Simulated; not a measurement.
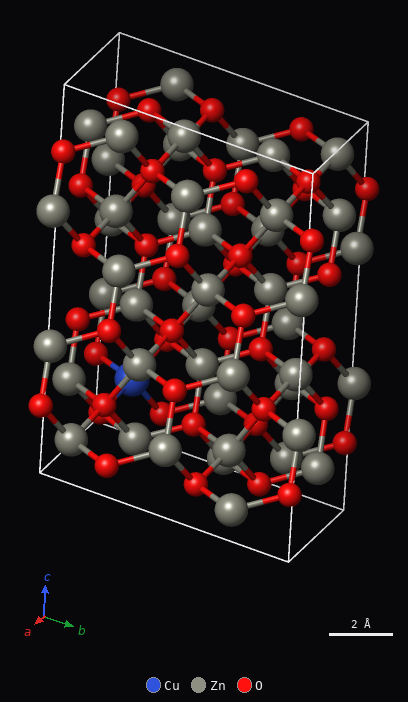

Figure 1. The structure as given in the input (ball-and-stick view of the cell of the calculation, seen slightly off an axis). An atom can appear more than once, as a periodic image. Near neighbours in the periodic cell (some may lie outside the picture): Cu has 4 O at 1.92 to 2.05 Å; Zn has 4 O at 1.93 to 2.02 Å; O has 4 Zn at 1.94 to 2.02 Å; O has 1 Cu at 1.92 to 2.05 Å and 3 Zn at 1.93 to 2.01 Å.

**Run report: Zn₃₁CuO₃₂ (charge −1), single-point calculation (part 1 of 3)**

The run: single-point calculation of Zn₃₁CuO₃₂ (defect cell, 64 atoms in the cell, total charge −1). Method and program: DFT PBE, scalar-relativistic, plane waves, PAW, spin-polarised.

The structure derives from a Materials Project entry.

## The program's output
```
Engine: dft, x86_64-unknown-linux-gnu
Pseudopotentials: kind: paw
Pseudopotential: Cu, paw, valence charge 19, recommended cutoff 420 eV (normal), Cu.paw
Pseudopotential: Zn, paw, valence charge 12, recommended cutoff 420 eV (normal), Zn.paw
Pseudopotential: O, paw, valence charge 6, recommended cutoff 420 eV (normal), O.paw
Functional definition: PBE
  parameter kappa = 0.804
  parameter beta = 0.06672455060314922
  exchange = pbe_x(kappa = kappa, mu = beta*pi^2/3)
  correlation = pbe_c(beta = beta)
Crystal: 64 atoms, lattice volume = 793.671 Å³
Basis set: ecut = 420 eV, 15551 PW (Γ), exchange–correlation on 120×120×180 points (8 copies of the dense FFT grid, shifted against one another)
Bands: 357, of which v1, the nominal top of the filled ones, is band 292 counted from 1 (291 counted from 0)
Symmetry: 1 space group operations
Space group: P1 (ITA 1), of the structure as read, at distance tolerance 9.3e-5 Å
Magnetic group: BNS 1.1 (UNI 1), of the structure as read, at distance tolerance 9.3e-5 Å
k-points: 8
Non-local potential: Cu, projectors of the file, l = 0: 3, l = 1: 2, l = 2: 3, l = 3: 1
Non-local potential: Zn, projectors of the file, l = 0: 2, l = 1: 2, l = 2: 3, l = 3: 1
Non-local potential: O, projectors of the file, l = 0: 2, l = 1: 2, l = 2: 1
PAW form: soft (Blöchl's): semilocal exchange-correlation on the pseudo side does not see the compensation charge
PAW one-centre angular grid: Cu, 590 points (default); XC on 64 Gauss nodes
PAW one-centre angular grid: Zn, 590 points (default); XC on 64 Gauss nodes
PAW one-centre angular grid: O, 110 points (default); XC on 64 Gauss nodes
Initial density: superposition of atomic densities (chi_scale 0.1, normalization cell, long waves kept (reshape's long-wave potential 0.03 eV rms))
Starting moments: Σ|m| = 1.15 μB on 5 of 64 sites
Initial wavefunctions: pseudopotential atomic-orbital guess
Functional: x = pbe(κ = 0.804, μ = 0.2195149727645171), c = pbe(β = 0.06672455060314922)
SCF iter   1: F=—  HF=-127684.820710 eV  |F-HF|=—  |Δ(HF+E_count)|=         —  Δρ=4.91e-2 (↑4.56e-2 ↓4.91e-2)  dr2=3.84e1  dr2_m=6.73e-1  M=0.003 μB ∫|m|=0.227 μB  β_m=0.30  ethr=3.10e-3  ⟨swp⟩=5.9  Hψ=20640  notcnv=0  defer=6
preconditioner: auto → Resta (q_TF=auto, 2.592 Å⁻¹)  ε∞=6.4  [insulator: Δε(μ)=0.167 eV  Ē_g=13.643 eV  σ=0.050 eV  W_gap=0.98  n_scr=238 (ndim 8)  ℏωp=31.6 eV  f_vac=0.006  D(μ)=0.32/eV (n_scr^D=0)  ε∞_Penn≈6.4]
spin=Collinear: Resta preconditioning applied to the charge; magnetization (m = ρ↑ − ρ↓) channel mixes plain (no charge-response kernel on spin).
SCF iter   2: F=—  HF=-127676.275732 eV  |F-HF|=—  |Δ(HF+E_count)|=    8.54e0  Δρ=2.83e-2 (↑2.53e-2 ↓2.83e-2)  dr2=1.37e1  dr2_m=1.51e-1  M=0.677 μB ∫|m|=0.803 μB  β_m=0.30  ethr=3.10e-3  ⟨swp⟩=2.2  Hψ=10760  notcnv=0  defer=962
preconditioner: auto → Kerker (q_TF=auto, 2.592 Å⁻¹)  [metal: Δε(μ)=0.022 eV  Ē_g=13.085 eV  σ=0.050 eV  W_gap=0.23  n_scr=238 (ndim 8)  ℏωp=31.6 eV  f_vac=0.009  D(μ)=12.91/eV (n_scr^D=70)]
spin=Collinear: Kerker preconditioning applied to the charge; magnetization (m = ρ↑ − ρ↓) channel mixes plain (no charge-response kernel on spin).
SCF iter   3: F=—  HF=-127674.406003 eV  |F-HF|=—  |Δ(HF+E_count)|=    1.87e0  Δρ=2.12e-2 (↑1.40e-2 ↓2.12e-2)  dr2=6.89e0  dr2_m=3.28e-1  M=0.091 μB ∫|m|=0.222 μB  β_m=0.30  ethr=2.35e-3  ⟨swp⟩=2.0  Hψ=11326  notcnv=0  defer=962
SCF iter   4: F=—  HF=-127672.898535 eV  |F-HF|=—  |Δ(HF+E_count)|=    1.51e0  Δρ=5.92e-3 (↑5.47e-3 ↓5.92e-3)  dr2=9.60e-1  dr2_m=2.96e-2  M=0.250 μB ∫|m|=0.401 μB  β_m=0.30  ethr=1.18e-3  ⟨swp⟩=2.0  Hψ=11310  notcnv=0  defer=962
SCF iter   5: F=—  HF=-127672.855304 eV  |F-HF|=—  |Δ(HF+E_count)|=   4.32e-2  Δρ=1.41e-2 (↑4.22e-3 ↓1.41e-2)  dr2=2.23e0  dr2_m=2.31e-1  M=0.725 μB ∫|m|=0.798 μB  β_m=0.30  ethr=1.64e-4  ⟨swp⟩=2.0  Hψ=11310  notcnv=0  defer=962
SCF iter   6: F=—  HF=-127672.891551 eV  |F-HF|=—  |Δ(HF+E_count)|=   3.62e-2  Δρ=5.72e-3 (↑3.21e-3 ↓5.72e-3)  dr2=2.36e-1  dr2_m=5.24e-2  M=0.250 μB ∫|m|=0.412 μB  β_m=0.30  ethr=1.64e-4  ⟨swp⟩=2.0  Hψ=9500  notcnv=0  defer=962
SCF iter   7: F=—  HF=-127672.876038 eV  |F-HF|=—  |Δ(HF+E_count)|=   1.55e-2  Δρ=2.62e-3 (↑1.83e-3 ↓2.62e-3)  dr2=4.25e-2  dr2_m=2.31e-2  M=0.250 μB ∫|m|=0.416 μB  β_m=0.30  ethr=4.05e-5  ⟨swp⟩=2.0  Hψ=11326  notcnv=0  defer=962
SCF iter   8: F=—  HF=-127672.871983 eV  |F-HF|=—  |Δ(HF+E_count)|=   4.05e-3  Δρ=3.16e-3 (↑6.87e-4 ↓3.16e-3)  dr2=8.56e-2  dr2_m=1.85e-2  M=0.250 μB ∫|m|=0.375 μB  β_m=0.30  ethr=7.27e-6  ⟨swp⟩=2.0  Hψ=9427  notcnv=0  defer=962
SCF iter   9: F=—  HF=-127672.887537 eV  |F-HF|=—  |Δ(HF+E_count)|=   1.56e-2  Δρ=1.74e-3 (↑6.44e-4 ↓1.74e-3)  dr2=2.25e-2  dr2_m=7.69e-3  M=0.250 μB ∫|m|=0.380 μB  β_m=0.30  ethr=7.27e-6  ⟨swp⟩=2.0  Hψ=8848  notcnv=0  defer=962
SCF iter  10: F=—  HF=-127672.887987 eV  |F-HF|=—  |Δ(HF+E_count)|=   4.50e-4  Δρ=9.70e-4 (↑5.71e-4 ↓9.70e-4)  dr2=6.42e-3  dr2_m=3.33e-3  M=0.250 μB ∫|m|=0.382 μB  β_m=0.30  ethr=3.86e-6  ⟨swp⟩=2.0  Hψ=6655  notcnv=0  defer=962
SCF iter  11: F=—  HF=-127672.886274 eV  |F-HF|=—  |Δ(HF+E_count)|=   1.71e-3  Δρ=5.49e-4 (↑5.49e-4 ↓3.51e-4)  dr2=9.25e-4  dr2_m=1.23e-3  M=0.250 μB ∫|m|=0.389 μB  β_m=1.00  ethr=1.10e-6  ⟨swp⟩=2.0  Hψ=9424  notcnv=0  defer=962
SCF iter  12: F=—  HF=-127672.886553 eV  |F-HF|=—  |Δ(HF+E_count)|=   2.79e-4  Δρ=1.35e-4 (↑1.35e-4 ↓1.18e-4)  dr2=3.59e-4  dr2_m=3.06e-5  M=0.250 μB ∫|m|=0.382 μB  β_m=0.30  ethr=1.58e-7  ⟨swp⟩=2.0  Hψ=9424  notcnv=0  defer=962
SCF iter  13: F=—  HF=-127672.886792 eV  |F-HF|=—  |Δ(HF+E_count)|=   2.40e-4  Δρ=1.89e-4 (↑6.48e-5 ↓1.89e-4)  dr2=3.78e-4  dr2_m=5.82e-5  M=0.250 μB ∫|m|=0.377 μB  β_m=0.30  ethr=6.14e-8  ⟨swp⟩=2.0  Hψ=9424  notcnv=0  defer=962
Mixer restart at iter 13: flushing history
spin-set hold released at iteration 13 (site moments contracting): the magnetisation degrees of freedom join the quasi-Newton model from the next iteration; the mixer history was flushed
SCF iter  14: F=—  HF=-127672.886888 eV  |F-HF|=—  |Δ(HF+E_count)|=   9.59e-5  Δρ=8.35e-5 (↑5.79e-5 ↓8.35e-5)  dr2=1.31e-4  dr2_m=2.85e-5  M=0.250 μB ∫|m|=0.377 μB  β_m=0.51  ethr=6.14e-8  ⟨swp⟩=2.0  Hψ=9416  notcnv=0  defer=962
preconditioner: auto → Resta (q_TF=auto, 2.592 Å⁻¹)  ε∞=7.4  [insulator: Δε(μ)=0.118 eV  Ē_g=12.533 eV  σ=0.050 eV  W_gap=0.51  n_scr=238 (ndim 8)  ℏωp=31.6 eV  f_vac=0.065  D(μ)=7.70/eV (n_scr^D=32)  ε∞_Penn≈7.4]
spin=Collinear: Resta preconditioning applied to the charge; magnetization (m = ρ↑ − ρ↓) channel mixes plain (no charge-response kernel on spin).
SCF iter  15: F=—  HF=-127672.887087 eV  |F-HF|=—  |Δ(HF+E_count)|=   1.99e-4  Δρ=2.57e-4 (↑1.09e-4 ↓2.57e-4)  dr2=9.40e-4  dr2_m=4.62e-5  M=0.250 μB ∫|m|=0.370 μB  β_m=0.19  ethr=2.25e-8  ⟨swp⟩=2.4  Hψ=9438  notcnv=0  defer=962  recentre
SCF iter  16: F=—  HF=-127672.886986 eV  |F-HF|=—  |Δ(HF+E_count)|=   1.01e-4  Δρ=5.03e-5 (↑4.84e-5 ↓5.03e-5)  dr2=7.03e-5  dr2_m=1.41e-5  M=0.250 μB ∫|m|=0.374 μB  β_m=0.39  ethr=2.25e-8  ⟨swp⟩=2.2  Hψ=9429  notcnv=0  defer=962
SCF iter  17: F=—  HF=-127672.887363 eV  |F-HF|=—  |Δ(HF+E_count)|=   3.77e-4  Δρ=2.30e-5 (↑2.30e-5 ↓2.02e-5)  dr2=1.33e-5  dr2_m=7.21e-7  M=0.250 μB ∫|m|=0.370 μB  β_m=0.69  ethr=1.20e-8  ⟨swp⟩=2.0  Hψ=9425  notcnv=0  defer=962
SCF iter  18: F=—  HF=-127672.887365 eV  |F-HF|=—  |Δ(HF+E_count)|=   2.10e-6  Δρ=2.48e-5 (↑1.72e-5 ↓2.48e-5)  dr2=1.10e-5  dr2_m=4.24e-7  M=0.250 μB ∫|m|=0.370 μB  β_m=0.84  ethr=2.27e-9  ⟨swp⟩=2.0  Hψ=9424  notcnv=0  defer=962
SCF iter  19: F=—  HF=-127672.887364 eV  |F-HF|=—  |Δ(HF+E_count)|=   6.69e-7  Δρ=3.50e-6 (↑3.46e-6 ↓3.50e-6)  dr2=2.88e-7  dr2_m=5.51e-9  M=0.250 μB ∫|m|=0.370 μB  β_m=0.75  ethr=1.89e-9  ⟨swp⟩=2.0  Hψ=9424  notcnv=0  defer=962
SCF iter  20: F=—  HF=-127672.887364 eV  |F-HF|=—  |Δ(HF+E_count)|=   5.97e-8  Δρ=4.12e-6 (↑2.97e-6 ↓4.12e-6)  dr2=2.97e-7  dr2_m=6.69e-9  M=0.250 μB ∫|m|=0.369 μB  β_m=0.78  ethr=4.93e-11  ⟨swp⟩=2.0  Hψ=9425  notcnv=0  defer=962
SCF iter  21: F=—  HF=-127672.887364 eV  |F-HF|=—  |Δ(HF+E_count)|=   7.51e-9  Δρ=2.74e-6 (↑2.00e-6 ↓2.74e-6)  dr2=1.56e-7  dr2_m=2.79e-9  M=0.250 μB ∫|m|=0.369 μB  β_m=0.84  ethr=4.93e-11  ⟨swp⟩=2.0  Hψ=8880  notcnv=0  defer=962
SCF iter  22: F=—  HF=-127672.887364 eV  |F-HF|=—  |Δ(HF+E_count)|=   1.09e-9  Δρ=9.12e-7 (↑5.13e-7 ↓9.12e-7)  dr2=1.04e-8  dr2_m=8.42e-10  M=0.250 μB ∫|m|=0.370 μB  β_m=0.80  ethr=1.71e-11  ⟨swp⟩=10.6  Hψ=29173  notcnv=0
SCF iter  23: F=-127672.887364 eV  HF=-127672.887364 eV  |F-HF|=5.40e-9  |Δ(HF+E_count)|=  7.71e-10  Δρ=7.36e-7 (↑3.81e-7 ↓7.36e-7)  dr2=6.47e-9  dr2_m=5.44e-10  M=0.250 μB ∫|m|=0.370 μB  ethr=1.78e-12  ⟨swp⟩=3.0  Hψ=12850  notcnv=0
SCF 1 converged in 23 iterations: F = -127672.887364 eV  dr2 = 6.47e-9
  greatest PAW one-centre occupation: 1.000 electrons in one spin orbital (limit 2), on the Cu atom at site 0 (counted from 0), in its partial waves of l = 0
```

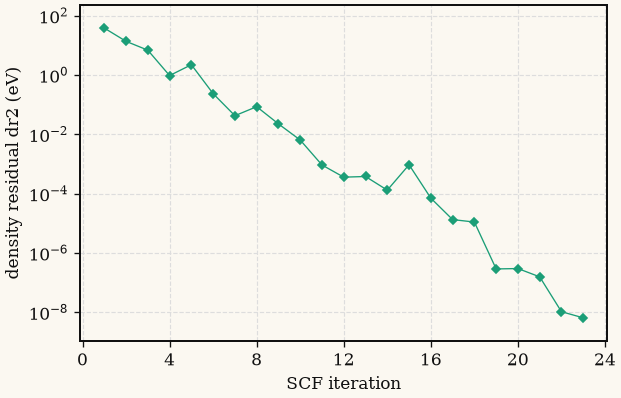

Figure 2. Convergence of the self-consistent field: density residual dr2 against the SCF iteration. The residual falls unevenly and jumps up by a factor of two or more 3 times on the way down.

```
SCF converged after 23 iterations
Magnetization: 0.2501 μB (292.1251 up, 291.8749 down)
Absolute magnetization: 0.3669 μB (∫|ρ↑−ρ↓|, with the PAW one-centre terms)
Spin contamination: 0.0185 ħ² per cell (⟨S²⟩ above its minimum at these occupations)
Per-site moments (μB) at R_I (Å): [(0.2196240343317758, 0.7921606986634108), (0.0014100773251709002, 0.8029337309741985), (-9.530100465792587e-5, 0.7998471311870686), (-9.621567426184408e-5, 0.8025377765559262), (0.0012912782210484247, 0.8023782561341191), (-9.646458090435365e-5, 0.799399881377222), (-0.0001490771908977887, 0.7996846624423135), (-0.0001413947071903555, 0.7996959675974857), (-9.524466410539096e-5, 0.7996302738430898), (-0.0001554876811239801, 0.8000746166587372), (-7.626419528375553e-5, 0.8004013239685297), (-0.00013068438292512623, 0.7993656663014413), (-0.00025290209493223324, 0.8006112367215463), (-0.00013662297332221951, 0.7998766184177606), (-0.0001224117167227854, 0.8001823754951747), (-7.20965086824769e-5, 0.800231526486918), (0.00039632698427404434, 0.7982525769678749), (0.00023611999450106762, 0.7984208664001059), (0.00038824702429578287, 0.7974650946673011), (-0.00016431336762938158, 0.8003404416819206), (-0.00015101395865854, 0.8003176273789432), (-9.405577473525531e-5, 0.8009086054647484), (-0.00012822836426118361, 0.8005715138182095), (0.00017131369703243983, 0.7961371818216916), (0.0003291282903497547, 0.7982160126095573), (0.0003338074651879873, 0.798520424851078), (0.00032677983748638815, 0.7968543403947369), (-0.00015983577470549202, 0.8003160374646379), (-0.00015523166038578735, 0.8005523249834208), (0.00021323823702132112, 0.7971339187987868), (-0.00013829495312812296, 0.80075391562599), (-0.00011402722157124624, 0.8007764437090132), (-0.0007025049706347886, 0.7982525769678749), (-0.00026259120706275356, 0.8004301682385399), (-0.0006821277350076156, 0.8010958561640801), (-0.00036546435556983244, 0.8003176273789432), (-0.00033476696552175897, 0.8007372330398176), (-0.0003795675900468931, 0.8005715138182095), (-0.00038151661801402297, 0.8007405646202421), (0.004520383992773208, 0.7961371818216916), (-0.0007638993536019856, 0.7982160126095573), (-0.00024108740534988188, 0.8003160374646379), (0.004721560099143359, 0.7968543403947369), (-0.00032577318066656874, 0.8004531645523274), (-0.0003218755845578419, 0.8007137477848612), (-0.0005801027896727315, 0.8011170185563896), (-0.00033311069091713515, 0.80075391562599), (-0.00048395791771942105, 0.8006697294603575), (-0.0008141472829779568, 0.7996302738430898), (-0.0005693275283473656, 0.8000746166587372), (-0.0006213566462679493, 0.800231526486918), (-0.00035587118361479644, 0.8002608954901597), (-0.0007531707558000312, 0.7993656663014413), (-0.00047566008152903855, 0.7998766184177606), (-0.0003028321461593626, 0.8002240975403697), (-0.0005024966440812895, 0.8001823754951747), (0.020284089154572457, 0.7943220061401616), (0.018180145681521587, 0.7921606986634108), (-0.00020749044183933005, 0.7996959675974857), (0.0010792570763711526, 0.8025377765559262), (0.0011006001640253317, 0.8023782561341191), (-0.000610224922712884, 0.799399881377222), (-0.00040556992942910426, 0.8002510006830023), (-0.00043041937432212763, 0.7996846624423135)]
Free energy (F): -127672.887364 eV
Harris-Foulkes:  -127672.887364 eV  (|F-HF|=5.40e-9)
Internal energy: -127672.877837 eV  (E = F + TS)
E sigma→0 (E₀):  -127672.882601 eV
Entropy (-TS):   -0.009527 eV (-0.149 meV/atom)
Fermi energy:    8.537373 eV
--- Per-component energies (eV) ---
  E_band       = 259.173603
  E_kinetic    = 9971.051936
  E_local      = -70374.160684  (includes V_loc(G=0)·N_el)
  E_nonlocal   = 21149.144762
  E_hartree    = 29176.415169
  E_xc         = -6680.913476
  E_vxc        = -4712.849939  (∫ρ·V_xc dr)
  E_paw        = -63524.055884  (= ΣΔE_a)
  E_vpaw       = -14126.911880  (= ΣTr[D̂ρ^β])
  E_aug_tail   = 0.066708  (compensation charges beyond the density's cutoff)
  E_ewald      = -47390.426367
  E_smearing   = -0.009527  (= −TS)
  E_closure    = -0.000000  (closes the sum)
  E_deformation_potential = -13.534014  (in the stress; not in F)
  Σ components = -127672.887364   (vs F -127672.887364, Δ=0.00e0)
```

The run behind this (64 atoms in its input) took 3.4 min on 8 threads of AMD EPYC 7R43 (Zen 3), with a peak memory of 11 GiB. The command was `dft run input.yaml --threads 8 --pin off --max-ram 16384MiB --backend cpu --events-out ev --progress --plain --runs-dir out`. The host was shared with other jobs. The program was a development build.
